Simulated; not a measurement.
# MnF₂: electron bands by spin

MnF₂ (space group P4₂/mnm, No. 136), with a = 4.874 Å and c = 3.311 Å. Calculated with the PBE+U functional (a plane-wave cutoff of 420 eV and 6 × 6 × 8 k-points). The cell of 6 atoms carries a moment of 10.00 μB. Zero is the Fermi level, the same for both spins.

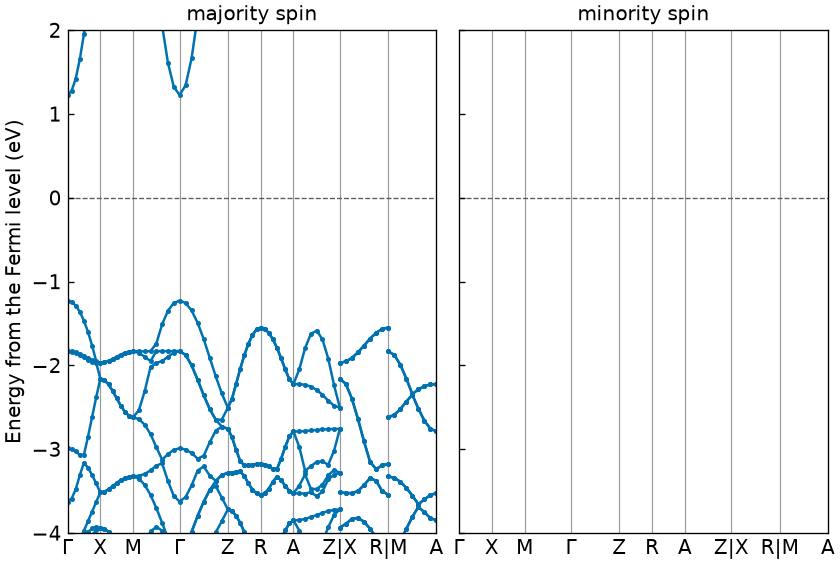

The majority spin has a gap of 2.45 eV at the Fermi level on these lines, from −1.23 to 1.23 eV. The minority spin has a gap of 6.33 eV at the Fermi level on these lines, from −4.18 to 2.15 eV. The bands are those of this one magnetic state; whether another order of the moments lies lower isn't tested here.

What the underlying runs cost (PBE+U, spin-polarised, MnF2, 6 atoms, k-mesh 6×6×8, cutoff 420 eV), all on 4 threads of Arm Neoverse V2, shared host:

| run | dense mesh | wall time |
| --- | --- | --- |
| SCF | – | 7.4 s |
| SCF, dense-mesh levels and bands, from a saved state | 10×10×16 | 15 s |
